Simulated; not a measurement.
System: hexagonal-diamond (lonsdaleite-type) Si, space group P6_3/mmc, 4 atoms in the cell.

```cif
data_structure
_symmetry_space_group_name_H-M 'P6_3/mmc'
_symmetry_Int_Tables_number 194
_cell_length_a 3.8313
_cell_length_b 3.8313
_cell_length_c 6.3326
_cell_angle_alpha 90.000
_cell_angle_beta 90.000
_cell_angle_gamma 120.000
_cell_volume 80.50
loop_
_atom_site_label
_atom_site_type_symbol
_atom_site_symmetry_multiplicity
_atom_site_Wyckoff_symbol
_atom_site_fract_x
_atom_site_fract_y
_atom_site_fract_z
_atom_site_occupancy
Si1 Si 4 f 0.66667 0.33333 0.93699 1
```

Method: LDA, built-in PAW, no spin polarisation, no spin-orbit coupling, 8×8×4 k mesh, 420 eV cutoff, Fermi-Dirac smearing of 0.05 eV.

Predict the main features of the band structure. The path is Γ–M–K–Γ–A–L–H–A|L–M|K–H.

A semiconductor. The gap along this path is 0.31 eV and indirect, from the valence-band top at Γ to the conduction-band bottom at M; the smallest direct gap is 0.92 eV, at Γ. Two bands meet at the valence-band top at Γ: it is doubly degenerate (spin aside). The top valence band spans 3.4 eV and the lowest conduction band 2.3 eV. The direct gaps are 3.47 eV at H, 3.22 eV at L and 2.63 eV at A.

The PAW data sets were made with another functional. LDA, GGA and most meta-GGA functionals understate gaps. This isn't the form of Si at room conditions, which is diamond.

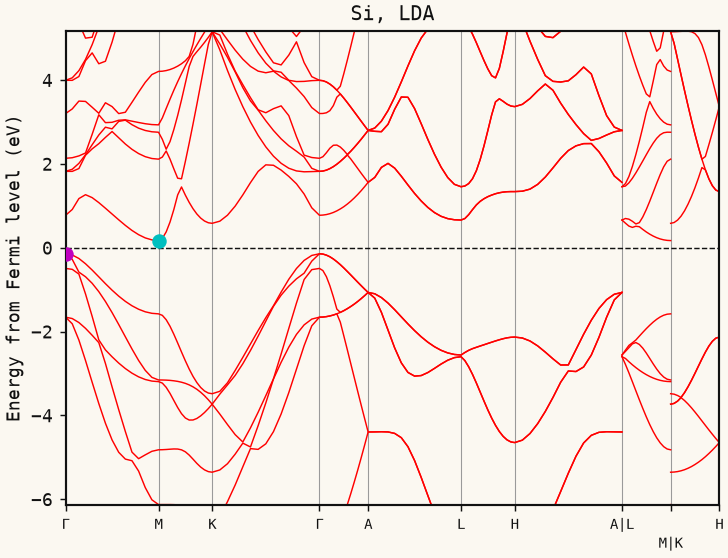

Band structure. Energies are counted from the Fermi level.

Time and hardware: the LDA band structure behind this (4 atoms in its input) took 3.2 s of wall time on 2 threads of AMD EPYC 7R43 (Zen 3), with a peak memory of 0.39 GiB. Launch command: `dft run input.yaml --threads 2 --pin off --max-ram 5632MiB --backend cpu --events-out ev --progress --plain --runs-dir out`. The host was shared, so the time is rough. The program was a development build.
